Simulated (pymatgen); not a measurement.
# X-ray and neutron powder patterns of BaAlGe

BaAlGe in the hexagonal space group P6̄m2, a = 4.353 Å and c = 5.228 Å (computed by DFT). Both patterns were computed from this one structure by kinematic theory, for Cu Kα radiation (1.5418 Å) and neutrons of 1.5402 Å (nuclear scattering alone). The axis d doesn’t depend on the wavelength, so lines of the same planes stand at the same place.

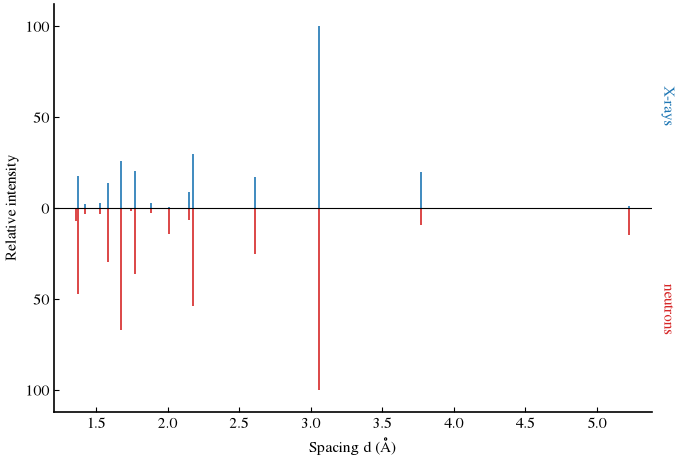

(101), at d = 3.058 Å, is the strongest line with both in the range shown. (112) goes from 26 % with X-rays to 67 % with neutrons. X-rays scatter from electrons, so Ba with 56 of them outweighs Al with 13, and the atoms' scattering falls off towards small d. Neutrons scatter from nuclei, without such a fall-off, and with scattering lengths that have nothing to do with the number of electrons: 5.1 fm for Ba, 8.2 fm for Ge and 3.4 fm for Al. Both patterns are scaled to their strongest line in the range shown; lines under about 0.5 % are missing. Whether BaAlGe takes this structure at room conditions isn't tested here.

Wall times of the underlying runs (pymatgen, BaAlGe), all on 1 thread of Arm Neoverse V2, shared host:

| run | wall time |
| --- | --- |
| X-ray powder pattern | 1.4 s |
| neutron powder pattern | 1.4 s |
